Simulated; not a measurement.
# How much light MgI₂ reflects

MgI₂ (space group P3̄m1, No. 164); a = 4.140 Å and c = 6.880 Å. The response was computed with PBE and spin–orbit coupling, from independent transitions between the bands, on a mesh of 9 × 9 × 4 k-points, with Gaussian lines of 0.25 eV full width. The curve follows from the dielectric function for the field across the optic axis.

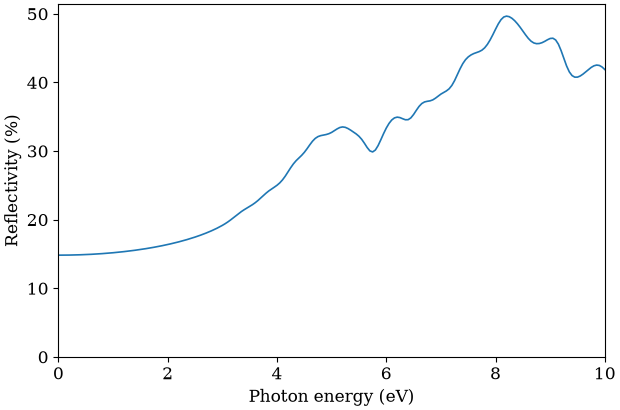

At normal incidence a surface in air reflects 16.4 % of light of 2.0 eV. In the range shown reflectivity peaks at 8.2 eV with 50 %.

Weak waves in the curves can still stem from the k-mesh. The attraction between electron and hole is left out; it would move strength to lower energies. Local fields are left out too. The gap of PBE is as a rule too small: direct transitions that show just above it here may need more energy in the real crystal.

The run (SCF and optical response, PBE, spin-orbit, MgI2, 3 atoms, k-mesh 6×6×4, cutoff 420 eV, dense mesh 9×9×4) took 7.4 min on 4 threads of Arm Neoverse V1, shared host.
